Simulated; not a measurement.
# HSF (singlet): correlated methods under varied settings at a displaced geometry (v2)

What do other methods and options give for HSF (singlet) at this geometry, and how long do they take?

Computed with an electronic-structure code, Gaussian basis. Level: the settings change from run to run.

26 further runs of the same task are left out: 13 for a known fault of the program, 7 that didn't finish, 6 set aside as unsound or not needed.

**1. The geometry**

The geometry is a PBE0/def2-TZVP stationary point (not a proven minimum) with its atoms shifted at random (size 0.100 Å).

3 atoms, charge 0, spin multiplicity 1.

Atoms are counted from 1 here; the program's logs count them from 0.

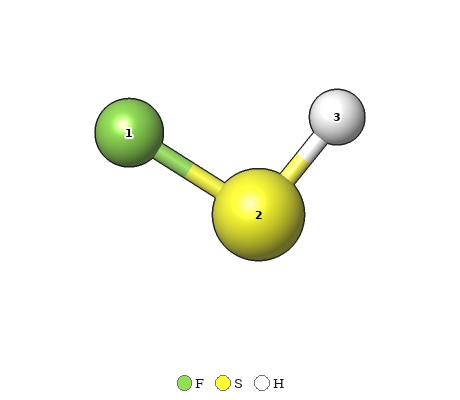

The geometry (fluorine green, sulfur yellow, hydrogen white); atoms are numbered from 1 in the order of the file.

**2. BCCD(T) on RHF/6-31G**

The input, in.yaml:

```yaml
crystal:
  periodic: [false, false, false]
  atoms:
    - {symbol: F, position_ang: [0.103236, 0.038389, 1.021375]}
    - {symbol: S, position_ang: [-0.061638, -0.061501, -0.579413]}
    - {symbol: H, position_ang: [0.014982, 1.232913, -0.819097]}
basis:
  gaussian: {orbitals: 6-31G}
magnetization: {spin_polarized: false}
correlation: {method: bccd_t, electrons: outside_noble_gas}
scf: {lower_state_search: off}
```

Run with:

```console
dft run in.yaml --threads 1 --pin off --events-out ev --progress --plain --max-ram 2393MiB
```

Log, cut to the lines that bear on the results:

```text
Functional definition: HF
  name "HF"
  cite "Fock, Z. Phys. 61, 126 (1930) doi:10.1007/BF01340294"
  parent pbe
[...]
250 factors; integrals over basis functions are off by at most 2.7e-4 eV
[...]
mean field -13535.15895032 eV, -497.4079169641 hartree, gradient 6.0e-6 eV, S^2 0.000000; 0 other end points of the search recorded, 0 dependent functions left out
6 core orbitals not correlated: weight in the atoms' cores, before any rotation towards them, 1.000 or more for the frozen orbitals, at most 0.000 for the correlated occupied ones
reference -13535.15895032 eV, -497.4079169641 hartree; 7, 7 occupied and 11, 11 virtual orbitals, 250 factors
second order -4.79379287 eV of doubles, -0.00000000 eV of singles
cycle   1  -4.88066930 eV  change   -8.7e-2 eV  update   5.6e-2
[...]
cycle  10  -5.07318546 eV  change    3.2e-6 eV  update   4.0e-6
perturbative correction -0.07315838 eV, -0.0026885208 hartree
Total energy: -13540.30529416 eV, -497.5970416118 hartree
Checks for a lower state left out: stability, starts, cluster_reference, orbital_swaps, neighbouring_geometries, increment
```

Wall time 0.24 s (1 thread of Arm Neoverse V1, shared host).

From the report: correlation -5.1463 eV; largest double amplitude 0.05.

**3. MP2 on UHF/6-31G**

Changes to in.yaml since step 2:

```diff
@@ -8,4 +8,3 @@
   gaussian: {orbitals: 6-31G}
-magnetization: {spin_polarized: false}
-correlation: {method: bccd_t, electrons: outside_noble_gas}
-scf: {lower_state_search: off}
+magnetization: {spin_polarized: true, initial_magnetization: 0}
+correlation: {method: mp2, electrons: valence}
```

Launched as before.

Log:

```text
Functional definition: HF
  name "HF"
  cite "Fock, Z. Phys. 61, 126 (1930) doi:10.1007/BF01340294"
  parent pbe
  exchange = exact_x
  correlation = 0
250 factors; integrals over basis functions are off by at most 2.7e-4 eV
mean field evaluation 1: about -13534.3480 eV, gradient 1.3e1 eV
mean field evaluation 2: about -13534.3523 eV, gradient 1.3e1 eV
mean field evaluation 4: about -13535.1519 eV, gradient 1.0e0 eV
mean field evaluation 8: about -13535.1590 eV, gradient 2.0e-3 eV
mean field -13535.15895032 eV, -497.4079169641 hartree, gradient 2.3e-6 eV, S^2 0.000000; 0 other end points of the search recorded, 0 dependent functions left out
6 core orbitals not correlated: weight in the atoms' cores, before any rotation towards them, 1.000 or more for the frozen orbitals, at most 0.000 for the correlated occupied ones
reference -13535.15895032 eV, -497.4079169641 hartree; 7, 7 occupied and 11, 11 virtual orbitals, 250 factors
second order -4.79379282 eV of doubles, -0.00000000 eV of singles
Total energy: -13539.95274314 eV, -497.5840856009 hartree
```

It took 0.15 s on 1 thread of Arm Neoverse V1, shared host.

From the report: ⟨S²⟩ of the determinant 0.000 (pure singlet: 0.00).

**4. CCSDT(Q) on RHF/6-31G**

Changes to in.yaml since step 3:

```diff
@@ -8,3 +8,3 @@
   gaussian: {orbitals: 6-31G}
-magnetization: {spin_polarized: true, initial_magnetization: 0}
-correlation: {method: mp2, electrons: valence}
+magnetization: {spin_polarized: false}
+correlation: {method: ccsdt_q, electrons: outside_noble_gas}
```

Same command.

Log, cut to the lines that bear on the results:

```text
Functional definition: HF
  name "HF"
  cite "Fock, Z. Phys. 61, 126 (1930) doi:10.1007/BF01340294"
  parent pbe
[...]
451 factors; integrals over basis functions are off by at most 5.4e-8 eV
[...]
mean field -13535.15917013 eV, -497.4079250419 hartree, gradient 5.7e-6 eV, S^2 0.000000; 0 other end points of the search recorded, 0 dependent functions left out
6 core orbitals not correlated: weight in the atoms' cores, before any rotation towards them, 1.000 or more for the frozen orbitals, at most 0.000 for the correlated occupied ones
reference -13535.15917013 eV, -497.4079250419 hartree; 7, 7 occupied and 11, 11 virtual orbitals, 451 factors
second order -4.79389464 eV of doubles, -0.00000000 eV of singles
cycle   1  -4.87899863 eV  change   -8.5e-2 eV  update   6.0e-2
[...]
cycle  14  -5.15266544 eV  change    6.3e-7 eV  update   8.1e-7
perturbative correction -0.01411476 eV, -0.0005187079 hartree
Total energy: -13540.32595033 eV, -497.5978007120 hartree
```

Wall time 1.1 s (1 thread of Arm Neoverse V1, shared host).

From the report: correlation -5.1668 eV; T1 0.009; largest double amplitude 0.05.

**5. CCSDT on RHF/cc-pVDZ**

Changes to in.yaml since step 4:

```diff
@@ -7,4 +7,4 @@
 basis:
-  gaussian: {orbitals: 6-31G}
+  gaussian: {orbitals: cc-pVDZ}
 magnetization: {spin_polarized: false}
-correlation: {method: ccsdt_q, electrons: outside_noble_gas}
+correlation: {method: ccsdt, electrons: valence}
```

Same command.

Log, cut to the lines that bear on the results:

```text
Functional definition: HF
  name "HF"
  cite "Fock, Z. Phys. 61, 126 (1930) doi:10.1007/BF01340294"
  parent pbe
[...]
661 factors; integrals over basis functions are off by at most 2.6e-7 eV
[...]
mean field -13537.80659306 eV, -497.5052160401 hartree, gradient 2.9e-6 eV, S^2 0.000000; 0 other end points of the search recorded, 0 dependent functions left out
6 core orbitals not correlated: weight in the atoms' cores, before any rotation towards them, 1.000 or more for the frozen orbitals, at most 0.000 for the correlated occupied ones
reference -13537.80659306 eV, -497.5052160401 hartree; 7, 7 occupied and 24, 24 virtual orbitals, 661 factors
second order -8.67252892 eV of doubles, -0.00000000 eV of singles
cycle   1  -8.96101429 eV  change   -2.9e-1 eV  update   7.4e-2
[...]
cycle  15  -9.42763146 eV  change   -1.2e-7 eV  update   8.8e-7
Total energy: -13547.23422452 eV, -497.8516751060 hartree
```

It took 2.4 s on 1 thread of Arm Neoverse V1, shared host.

From the report: correlation -9.4276 eV; T1 0.011; largest double amplitude 0.05.

**6. CCSD(T) on RHF/x2c-TZVPPall**

Changes to in.yaml since step 5:

```diff
@@ -7,4 +7,6 @@
 basis:
-  gaussian: {orbitals: cc-pVDZ}
+  gaussian: {orbitals: x2c-TZVPPall}
 magnetization: {spin_polarized: false}
-correlation: {method: ccsdt, electrons: valence}
+hamiltonian: {pseudopotentials: {relativity: none}}
+correlation: {method: ccsd_t, electrons: outside_noble_gas, diis_vectors: 4}
+scf: {omitted_lower_state_checks: [cluster_reference]}
```

The command is unchanged.

Log, cut to the lines that bear on the results:

```text
Functional definition: HF
  name "HF"
  cite "Fock, Z. Phys. 61, 126 (1930) doi:10.1007/BF01340294"
  parent pbe
[...]
540 factors; integrals over basis functions are off by at most 1.4e-3 eV
[...]
mean field -13534.47590237 eV, -497.3828154149 hartree, gradient 4.4e-6 eV, S^2 0.000000; 0 other end points of the search recorded, 0 dependent functions left out
6 core orbitals not correlated: weight in the atoms' cores, before any rotation towards them, 1.000 or more for the frozen orbitals, at most 0.000 for the correlated occupied ones
reference -13534.47590237 eV, -497.3828154149 hartree; 7, 7 occupied and 74, 74 virtual orbitals, 540 factors
second order -11.61646376 eV of doubles, -0.00000000 eV of singles
cycle   1  -11.81536924 eV  change   -2.0e-1 eV  update   7.6e-2
[...]
cycle  11  -12.17510121 eV  change   -2.6e-6 eV  update   4.3e-6
perturbative correction -0.41495968 eV, -0.0152494869 hartree
WARN: the results are in doubt because the basis set is contracted for relativity, which is off
Total energy: -13547.06596326 eV, -497.8454916186 hartree
In doubt: the basis set is contracted for relativity, which is off
Checks for a lower state left out: cluster_reference
```

Run time: 1.6 s. Hardware: 1 thread of Arm Neoverse V1, shared host.

From the report: correlation -12.5901 eV; T1 0.012; largest double amplitude 0.05. Mind the lines of doubt at the end of the log.

**7. CCSD(T) on RHF/cc-pVTZ-DK**

The input, in.yaml:

```yaml
crystal:
  periodic: [false, false, false]
  atoms:
    - {symbol: F, position_ang: [0.103236, 0.038389, 1.021375]}
    - {symbol: S, position_ang: [-0.061638, -0.061501, -0.579413]}
    - {symbol: H, position_ang: [0.014982, 1.232913, -0.819097]}
basis:
  gaussian: {orbitals: cc-pVTZ-DK}
magnetization: {spin_polarized: false}
correlation: {method: ccsd_t, electrons: valence}
scf: {omitted_lower_state_checks: [cluster_reference]}
```

Launched as before.

Log, cut to the lines that bear on the results:

```text
Functional definition: HF
  name "HF"
  cite "Fock, Z. Phys. 61, 126 (1930) doi:10.1007/BF01340294"
  parent pbe
[...]
462 factors; integrals over basis functions are off by at most 1.1e-3 eV
[...]
mean field -13571.23160987 eV, -498.7335627517 hartree, gradient 4.5e-6 eV, S^2 0.000000; 0 other end points of the search recorded, 0 dependent functions left out
6 core orbitals not correlated: weight in the atoms' cores, before any rotation towards them, 1.000 or more for the frozen orbitals, at most 0.000 for the correlated occupied ones
reference -13571.23160987 eV, -498.7335627517 hartree; 7, 7 occupied and 65, 65 virtual orbitals, 462 factors
second order -11.67117838 eV of doubles, -0.00000000 eV of singles
cycle   1  -11.85465181 eV  change   -1.8e-1 eV  update   7.4e-2
[...]
cycle   9  -12.20396642 eV  change   -1.7e-5 eV  update   1.6e-5
perturbative correction -0.41697194 eV, -0.0153234362 hartree
Total energy: -13583.85254824 eV, -499.1973736817 hartree
Relativity: scalar
Checks for a lower state left out: cluster_reference
```

Run time: 1.1 s. Hardware: 1 thread of Arm Neoverse V1, shared host.

From the report: correlation -12.6209 eV; T1 0.012; largest double amplitude 0.04.

**8. CISD/cc-pVDZ**

The input, in.yaml:

```yaml
crystal:
  periodic: [false, false, false]
  atoms:
    - {symbol: F, position_ang: [0.103236, 0.038389, 1.021375]}
    - {symbol: S, position_ang: [-0.061638, -0.061501, -0.579413]}
    - {symbol: H, position_ang: [0.014982, 1.232913, -0.819097]}
basis:
  gaussian: {orbitals: cc-pVDZ}
correlation: {active_space: {ras: {orbitals: [13, 0, 24], electrons: 26, max_holes: 2, max_particles: 2}, fixed_orbitals: true}}
output: {forces: true}
```

Same command.

Log, cut to the lines that bear on the results:

```text
Functional definition: HF
  name "HF"
  cite "Fock, Z. Phys. 61, 126 (1930) doi:10.1007/BF01340294"
  parent pbe
[...]
367 factors; integrals over basis functions are off by at most 7.5e-4 eV
[...]
mean field -13537.80645143 eV, -497.5052108352 hartree, gradient 2.5e-6 eV, S^2 0.000000; 0 other end points of the search recorded, 0 dependent functions left out
reference -13537.80645143 eV, -497.5052108352 hartree; 13, 13 occupied and 24, 24 virtual orbitals, 367 factors
state -13546.55867658 eV, -497.8268491772 hartree
[...]
Total energy: -13546.55867658 eV, -497.8268491772 hartree
Atom 0 at     0.103236     0.038389     1.021375 Å, force     0.159895     0.124199     1.530911 eV/Å
Atom 1 at    -0.061638    -0.061501    -0.579413 Å, force    -0.214532    -0.988429    -1.406337 eV/Å
Atom 2 at     0.014982     1.232913    -0.819097 Å, force     0.054637     0.864230    -0.124574 eV/Å
Dipole moment:    -0.017158     0.187114    -0.322259 e Å
```

Wall time 5.5 s (1 thread of Arm Neoverse V1, shared host).

From the report: 73,717 determinants.

**9. CASSCF(8,6)/cc-pVDZ**

Changes to in.yaml since step 8:

```diff
@@ -8,3 +8,3 @@
   gaussian: {orbitals: cc-pVDZ}
-correlation: {active_space: {ras: {orbitals: [13, 0, 24], electrons: 26, max_holes: 2, max_particles: 2}, fixed_orbitals: true}}
+correlation: {active_space: {window: {electrons: 8, orbitals: 6}}}
 output: {forces: true}
```

Launched as before.

Log, cut to the lines that bear on the results:

```text
Functional definition: HF
  name "HF"
  cite "Fock, Z. Phys. 61, 126 (1930) doi:10.1007/BF01340294"
  parent pbe
[...]
367 factors; integrals over basis functions are off by at most 7.5e-4 eV
[...]
mean field -13537.80645143 eV, -497.5052108352 hartree, gradient 2.5e-6 eV, S^2 0.000000; 0 other end points of the search recorded, 0 dependent functions left out
reference -13537.80645143 eV, -497.5052108352 hartree; 13, 13 occupied and 24, 24 virtual orbitals, 367 factors
state -13539.37502524 eV, -497.5628548595 hartree
[...]
Total energy: -13539.37502524 eV, -497.5628548595 hartree
Atom 0 at     0.103236     0.038389     1.021375 Å, force     0.194330     0.089550     1.908992 eV/Å
Atom 1 at    -0.061638    -0.061501    -0.579413 Å, force    -0.231874    -0.784475    -1.743740 eV/Å
Atom 2 at     0.014982     1.232913    -0.819097 Å, force     0.037544     0.694925    -0.165252 eV/Å
Dipole moment:    -0.015411     0.199758    -0.314426 e Å
```

Run time: 3.1 s. Hardware: 1 thread of Arm Neoverse V1, shared host.

From the report: 225 determinants; active occupations 2.00, 2.00, 1.99, 1.97, 0.03, 0.01.

**10. BCCD(T) on RHF/cc-pVDZ**

Changes to in.yaml since step 9:

```diff
@@ -8,3 +8,5 @@
   gaussian: {orbitals: cc-pVDZ}
-correlation: {active_space: {window: {electrons: 8, orbitals: 6}}}
+magnetization: {spin_polarized: false}
+correlation: {method: bccd_t, electrons: all, diis_vectors: 2}
+accuracy: high
 output: {forces: true}
```

The command is unchanged.

Log, cut to the lines that bear on the results:

```text
Functional definition: HF
  name "HF"
  cite "Fock, Z. Phys. 61, 126 (1930) doi:10.1007/BF01340294"
  parent pbe
[...]
739 factors; integrals over basis functions are off by at most 4.1e-9 eV
[...]
mean field -13537.80659311 eV, -497.5052160420 hartree, gradient 4.2e-8 eV, S^2 0.000000; 0 other end points of the search recorded, 0 dependent functions left out
reference -13537.80659311 eV, -497.5052160420 hartree; 13, 13 occupied and 24, 24 virtual orbitals, 739 factors
second order -8.92374585 eV of doubles, -0.00000000 eV of singles
cycle   1  -9.18786833 eV  change   -2.6e-1 eV  update   6.6e-2
[...]
cycle  26  -9.44792557 eV  change   2.2e-10 eV  update   1.6e-9
perturbative correction -0.19982335 eV, -0.0073433728 hartree
[...]
Total energy: -13547.45434204 eV, -497.8597642756 hartree
Atom 0 at     0.103236     0.038389     1.021375 Å, force     0.203138     0.139033     1.959718 eV/Å
Atom 1 at    -0.061638    -0.061501    -0.579413 Å, force    -0.268742    -1.212998    -1.781563 eV/Å
Atom 2 at     0.014982     1.232913    -0.819097 Å, force     0.065604     1.073965    -0.178155 eV/Å
Dipole moment:    -0.015730     0.180581    -0.302558 e Å
```

It took 6 s on 1 thread of Arm Neoverse V1, shared host.

From the report: correlation -9.6477 eV; largest double amplitude 0.04.

**11. The runs in one table**

Where basis and cores are those of an earlier RCCSDT(Q)/cc-pVDZ run (-13547.2554 eV), and the state is the same kind, the miss against it is given. † marks a result that the program doubts.

```tsv
level	correlated	functions	energy (eV)	from RCCSDT(Q) (meV)	time
BCCD(T) on RHF/6-31G	outside noble gas	24	-13540.3053		0.24 s
MP2 on UHF/6-31G	valence	24	-13539.9527		0.15 s
CCSDT(Q) on RHF/6-31G	outside noble gas	24	-13540.3260		1.1 s
CCSDT on RHF/cc-pVDZ	valence	37	-13547.2342	21.1	2.4 s
CCSD(T) on RHF/x2c-TZVPPall †	outside noble gas	87	-13547.0660		1.6 s
CCSD(T) on RHF/cc-pVTZ-DK	valence	78	-13583.8525		1.1 s
CISD/cc-pVDZ	all	37	-13546.5587		5.5 s
CASSCF(8,6)/cc-pVDZ		37	-13539.3750	7880.3	3.1 s
BCCD(T) on RHF/cc-pVDZ	all	37	-13547.4543		6 s
```

**12. Summary of results**

```
quantity                        value
    runs                            9
quickest     MP2 on UHF/6-31G, 0.15 s
 slowest  BCCD(T) on RHF/cc-pVDZ, 6 s
```

What this shows: Total energies in different bases, with other cores or another treatment of relativity can't be set against each other. BCCD(T) on RHF/cc-pVDZ took 40 times as long as MP2 on UHF/6-31G; the jobs differ in more than the method. Hartree-Fock, CASSCF and CASCI lack dynamic correlation by design.
